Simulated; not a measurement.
# MgO (Fm-3m): C_Mg, q = +2, part 2 of 2

One charge state (+2) of a substitutional impurity in MgO (Fm-3m), run in a cell of 54 host atoms with 1 Mg taken out and 1 C put in.

Plane-wave PAW DFT, r2SCAN; relaxation and single points of a defect supercell at fixed charge in a uniform background.

So far: The starting structure; Relaxing the atoms, r2SCAN.

## Step 2: Relaxing the atoms, r2SCAN (continued)

Level of this step: plane-wave PAW DFT, r2SCAN; relaxation of all atoms of a defect supercell at fixed charge in a uniform background; PAW set soft_1.

Relaxation path:

```csv
step,energy less that of the first step (eV),largest force component (eV/Å)
1,0.0000,1.5820
2,-0.8718,1.8204
3,-2.5743,1.9160
4,-3.5896,1.7682
5,-4.5608,4.7333
6,-6.4429,4.2486
7,-7.6665,2.9801
8,-8.0430,0.7294
9,-7.9104,0.5571
10,-8.1017,0.0716
11,-8.0985,0.3787
12,-8.1025,0.0165
```

Relaxation steps 9, 11 were tried and not accepted.

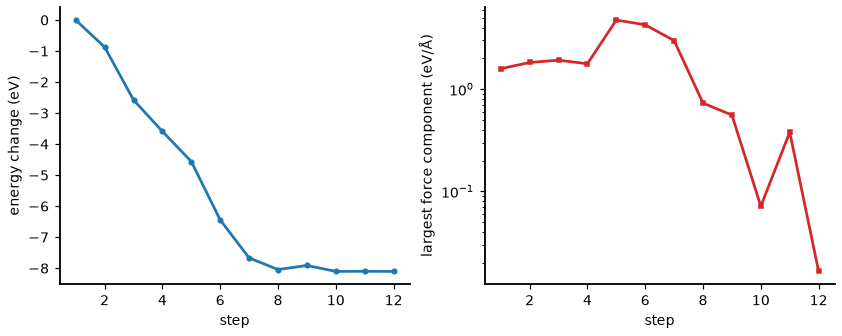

Energy and largest force along the relaxation.

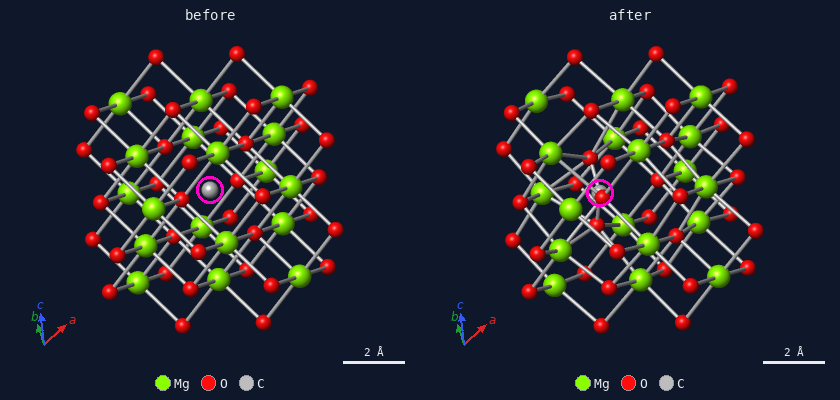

Before and after: the atoms that start within 5 Å of the centre. C51, which moves most, is ringed if it is among them.

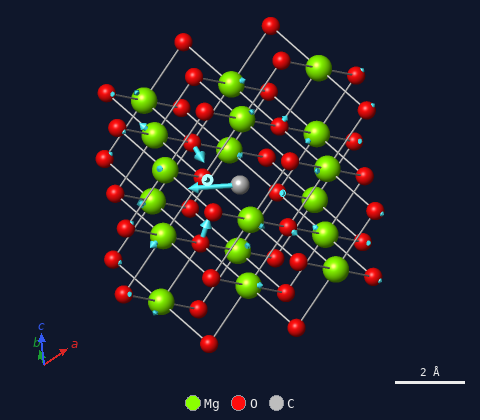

Displacements in the relaxation from the typed sites near the centre, exaggerated, the mean shift taken out; the longest in the cell stands for 0.95 Å.

The atoms that moved most (Å, from the sites as typed, ahead of the random displacement, the mean shift of all atoms taken out):

```csv
atom,dx,dy,dz,length
C51,0.551,-0.548,-0.548,0.951
O32,0.090,0.439,-0.086,0.456
O28,0.090,-0.086,0.438,0.456
O34,-0.433,-0.089,-0.089,0.451
Mg33,-0.031,-0.146,-0.146,0.208
Mg21,0.145,-0.144,0.029,0.206
Mg35,0.144,0.029,-0.144,0.206
O44,-0.139,0.002,0.002,0.140
```

The largest force component ends at 0.0165 eV/Å, within the tolerance of 0.02 eV/Å. The energy fell by 8.10 eV, counted from the randomly displaced start.

Neighbours of C51 at the end:

```csv
atom,distance (Å)
O32,1.294
O28,1.294
O34,1.295
Mg35,2.471
Mg21,2.471
Mg33,2.475
O16,2.654
O50,2.898
O46,2.898
O44,2.900
```

Among the atoms that came to bonding distance: O28–C51 1.29 Å (from 2.10); O32–C51 1.29 Å (from 2.10); O34–C51 1.29 Å (from 2.10).

## Step 3: Single point on the relaxed structure

Defect states can disperse in a cell of this size, so the energy is taken again at a 2×2×2 shifted mesh, on the relaxed structure. This run also reports how far each state near the gap is spread.

The sampling is now a 2×2×2 shifted mesh.

Contents of qp2.point/input.yaml:

```yaml
crystal:
  checkpoint: "../qp2.relax.run"
  host: checkpoint
total_charge: 2
basis:
  ecutwfc: 500
  xc_grid: 2
hamiltonian:
  xc: r2scan
  pseudopotentials: { kind: paw, paw: { folder: soft_1 } }
kpoints:
  mp_grid: { grid: [2, 2, 2], shift: [0.5, 0.5, 0.5] }
scf:
  occupations: { method: fermi_dirac, width: 0.01 }
  max_iter: 80
output:
  forces: true
  eigenvalues: true
  charged_corrections:
    epsilon: 3.24
    static_epsilon: 10.37
    defect_position: [0.666667, 0.666667, 0.333333]
  eigenstates: { localisation: true }
  populations: true
  band_densities: [{ bands: [v1, v1] }, { bands: [c1, c1] }]
  write_density: true
  write_potential: true
  volumetric_format: npy
checkpoint:
  read: "../qp2.relax.run"
  write: "../qp2.point.run"
  compress: false
  write_wavefunctions: false
  write_every: 100000
```

Started as:

```bash
$ dft run input.yaml --threads 4 --pin off --max-ram 7536MiB --backend cpu --events-out ev --progress --plain --runs-dir out
```

Numbers of over 12 decimals in the logs are rounded to 6 here.

Output:

```text
[...]
crystal.checkpoint: the structure is that of <dir>, a `relax` run, at its step 12: its result, under r2scan at a charge of 2 e; 54 atoms read, 0 with a starting moment; crystal.structure_sha256 for this input is
[...]
Crystal: 54 atoms, lattice volume = 502.776 Å³
Basis set: ecut = 500 eV, 12675 PW (Γ), exchange–correlation on 144×144×144 points (8 copies of the dense FFT grid, shifted against one another)
Bands: 266, of which v1, the nominal top of the filled ones, is band 212 counted from 1 (211 counted from 0)
Symmetry: 1 space group operations
[...]
k-points: 4 of 8 (time reversal used)
[...]
Stability of the state it starts from, as read at its close in the unpolarized treatment: not read negative (Ritz values of 1 − χ₀K, real part plus size of imaginary part, from 1.1 to 1.5, by its mixing steps under no symmetry)
[...]
SCF iter   7: F=-65791.379394 eV  HF=-65791.379394 eV  |F-HF|=6.98e-10  |Δ(HF+E_count)|=   6.04e-9  Δρ=1.10e-6  dr2=3.90e-9  dr2_τ=5.62e-10  ethr=2.36e-11  ⟨swp⟩=11.2  Hψ=6411  notcnv=0
SCF 1 converged in 7 iterations: F = -65791.379394 eV  dr2 = 3.90e-9
[...]
SCF converged after 7 iterations
Free energy (F): -65791.379394 eV
[...]
Internal energy: -65791.379394 eV  (E = F + TS)
E sigma→0 (E₀):  -65791.379394 eV
Fermi energy:    9.754426 eV
[...]
--- Forces (eV/Å), atoms counted from 1 ---
  atom   1  Mg     0.00628881    -0.00197599     0.00462498
  atom   2  O      0.01633286     0.00070480     0.00160697
  [... 6 atoms left out ...]
  atom   9  Mg     0.00324033    -0.00052540    -0.00324004
  [... 3 atoms left out ...]
  atom  13  Mg     0.00142909    -0.00287482    -0.00054408
  [... 1 atom left out ...]
  atom  15  Mg     0.00980937     0.01135038     0.01036828
  [... 12 atoms left out ...]
  atom  28  O     -0.08450261     0.04010259    -0.14023112
  [... 3 atoms left out ...]
  atom  32  O     -0.08661690    -0.14767930     0.04226093
  [... 1 atom left out ...]
  atom  34  O      0.12705765     0.07594793     0.07637687
  [... 9 atoms left out ...]
  atom  44  O      0.05064201     0.02176910     0.02251905
  [... 1 atom left out ...]
  atom  46  O     -0.02352298    -0.04613360    -0.00769643
  [... 3 atoms left out ...]
  atom  50  O     -0.02459670    -0.00844484    -0.04657120
  atom  51  C      0.01595365     0.01902566     0.00979568
  [... 3 atoms left out ...]
  max |Σ_I F_I| component: 8.28e-3 eV/Å
--- Charged-cell corrections in eV (Makov–Payne, q = +2.000 e, ε = 3.240 of the electrons, 10.370 with the ions) ---
[...]
E_corr1          = +3.228629  (monopole, q²α_M/2εL)
  F Makov-Payne    = n/a  (the rows are of the electrons' constant alone; dft place-levels tells what screens the charge)
[...]
--- Band table (eV) ---
[...]
[... further k-points left out ...]
--- Löwdin populations: 54 sites ---
  site symbol       q [e]
     0     Mg      8.4277
     1      O      7.4127
  [... 6 atoms left out ...]
     8     Mg      8.4295
  [... 3 atoms left out ...]
    12     Mg      8.4295
  [... 1 atom left out ...]
    14     Mg      8.4293
  [... 12 atoms left out ...]
    27      O      6.6959
  [... 3 atoms left out ...]
    31      O      6.6957
  [... 1 atom left out ...]
    33      O      6.6977
  [... 9 atoms left out ...]
    43      O      7.4324
  [... 1 atom left out ...]
    45      O      7.4324
  [... 3 atoms left out ...]
    49      O      7.4324
    50      C      3.2425
  [... 3 atoms left out ...]
  spilling = 0.008415 (of n_electrons = 424.000000)
--- Band densities, each state counted as filled ---
  window                                       electrons  max residual (eV)  cut levels
  bands: [v1, v1]                               2.000000             3.5e-9           0
  bands: [c1, c1]                               2.000000             8.3e-5           0
```

Run time: 64 s. Hardware: 4 threads of Arm Neoverse V1, shared host; peak memory 3.3 GiB; 4.2 min of CPU time.

Reading the cycles: dr2 is the Hartree energy of the density residual (eV), the measure of convergence; HF is the Harris–Foulkes estimate of the energy, which meets the free energy F at convergence.

Under r2SCAN at a 2×2×2 shifted mesh the largest force component on this structure is 0.15 eV/Å, so it isn't at rest in these settings.

From eigenstates.tsv, first k-point; energies on the run's zero. The participation number counts the atoms that a state is spread over, of 54; bands count from 0.

```csv
spin,band,energy (eV),occupation,participation,largest share on,share
both,206,7.298,2.00,18.1,O44,0.15
both,207,7.316,2.00,15.1,O50,0.14
both,208,7.407,2.00,13.7,O44,0.16
both,209,7.501,2.00,15.5,O46,0.13
both,210,7.638,2.00,5.1,O44,0.41
both,211,7.798,2.00,5.8,O46,0.28
both,212,11.710,0.00,3.7,C51,0.47
both,213,13.177,0.00,38.8,O32,0.05
both,214,14.815,0.00,29.1,Mg23,0.08
both,215,15.235,0.00,19.4,Mg19,0.10
both,216,15.447,0.00,36.9,Mg23,0.07
```

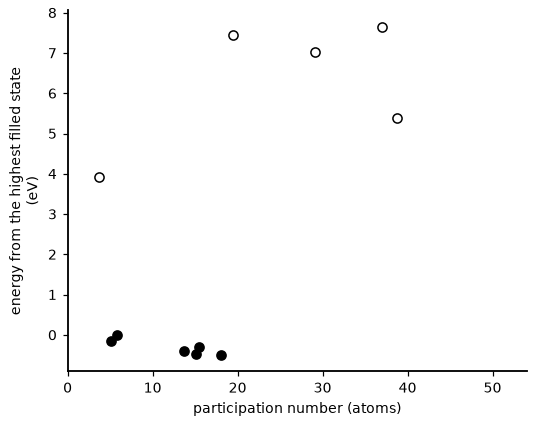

States next to the filling edge at the first k-point: energy against spread. Filled marks are occupied, open marks empty.

Under r2SCAN at the first k-point of a 2×2×2 shifted mesh, the highest filled state is spread over 6 of 54 atoms, and the lowest empty one, 3.91 eV above it, is spread over 4 of 54 atoms.

Valence electrons by atom (Löwdin), nearest atoms first, with the excess over far atoms of the same element, which can also hold differences between inequivalent host sites (the log counts sites from 0):

```csv
atom,distance from the centre (Å),electrons,excess
C51,0.95,3.242,-
O28,1.67,6.696,-0.718
O32,1.67,6.696,-0.718
O34,1.68,6.698,-0.716
O46,2.24,7.432,0.018
O44,2.24,7.432,0.018
O50,2.25,7.432,0.018
Mg9,2.85,8.430,-0.002
```

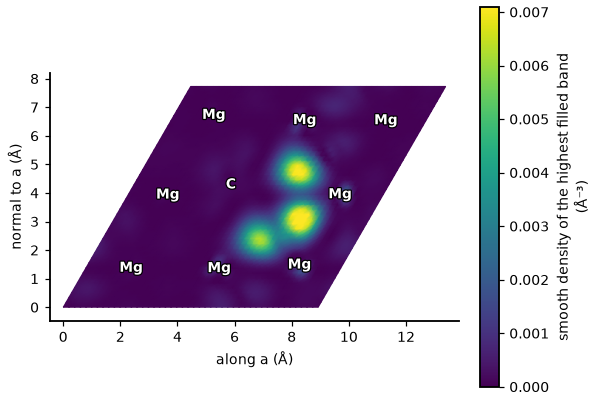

Smooth density of the highest filled band in the ac plane at fractional y = 0.667, through the centre, with atoms of Mg and C within 0.45 Å of it.

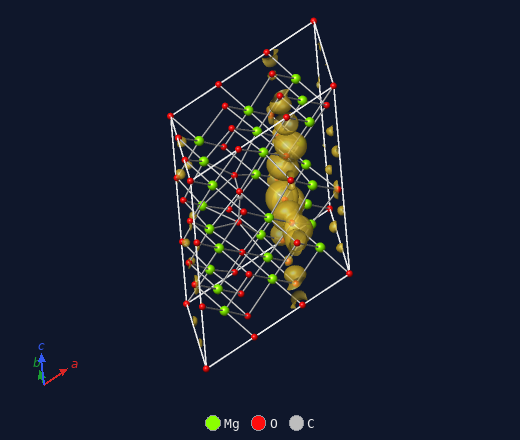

Surface of smooth density of the highest filled band = 0.024 Å⁻³, which holds about 70 % of the integral of its size. Bonds to atoms that aren't drawn are left out.

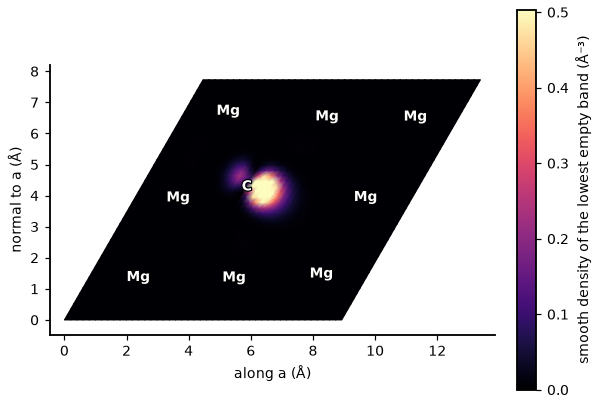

Smooth density of the lowest empty band in the ac plane at fractional y = 0.667, through the centre, with atoms of Mg and C within 0.45 Å of it.

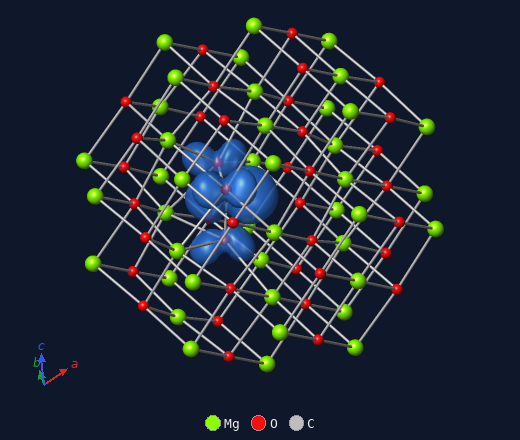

Surface of smooth density of the lowest empty band = 0.05 Å⁻³, which holds about 70 % of the integral of its size. Atoms within 5.5 Å of the centre are drawn.

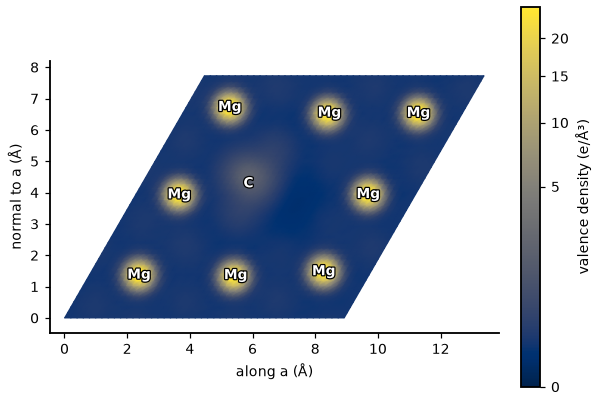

Valence density in the ac plane at fractional y = 0.667, through the centre, with atoms of Mg and C within 0.45 Å of it. It is the smooth field of the valence electrons, not physical close to the nuclei. The colour scale is stretched toward low values.

From the caveats of place-levels on the r2SCAN run of this state at a 2×2×2 shifted mesh, each cut to its opening words:

- charge +2: it parts from the run at its places by a charge that spreads by about 1.4 Å along one vector (1.3 Å or more is wide), by its potential at epsilon 3.24, taken [...]
- charge +2: its alignment with the host at atomic sites is doubtful: the cell is too small to show whether the defect's potential has decayed: take a larger one
- charge +2: the far atoms show a dipole or second moment of the defect's charge, for which the correction takes or leaves out 0.486 eV: further moments aren't read, and [...]

## Step 4: Summary of results

```
charge                                                                 : +2
total moment                                                           : none, the run has no spin polarisation
energy gained in the first finished relaxation of this state as set up : 8.10 eV, from the randomly displaced start
largest displacement from the ideal sites                              : 0.95 Å
neighbours of C51                                                      : O 1.29, O 1.29, O 1.29, Mg 2.47, Mg 2.47, Mg 2.48 Å
move of C51 off its site                                               : 0.95 Å
highest filled state at the first k-point                              : spread over 6 of 54 atoms
lowest empty state at the first k-point                                : 3.91 eV above it, spread over 4 of 54 atoms
```

At charge +2 the cell relaxes by 8.10 eV from its start (a figure that depends in part on that start) in its first finished relaxation; after the last one (r2SCAN) atoms stand up to 0.95 Å from the ideal sites; at the first k-point the highest filled state is spread over 6 of 54 atoms and the lowest empty one lies 3.91 eV above it. place-levels (r2SCAN) holds charge +2 at 0 μB, and puts (+2/+1) at 2.19 eV above the valence top, with a gap of 5.68 eV. The energy fell by 8.103 eV from the randomly displaced start; against the sites as typed, C51 ends farthest off, by 0.95 Å, once the mean shift is taken out. C51 ends 0.95 Å from where it was put, so the defect's name tells the start alone. Against a neutral run at the same places, place-levels reads the difference in charge as wide (1.40 Å where it is widest against the cell, wide from 1.26 Å); the carrier so read can be that of either run. Keep in mind: the images are only 8.9 Å apart; r2SCAN makes the gap too small and tends to spread out bound carriers; force components of up to 0.15 eV/Å remain in a run at the final settings.

[Logs are printed without paths, hosts, clocks, repeated set-up lines and the standing remarks that a program may print on its own settings, such as how far it seeks lower states.]

[Hosts, paths, dates, database ids (printed as entryN), source tags and the programs' standing remarks are cut or masked in the printed files.]

[A defect's name tells the site on which it was built; relaxed atoms can leave that site.]

[For some hosts the program warned that the k-mesh of the response run may be too coarse for force constants and the static dielectric constant; such warnings are not shown here.]
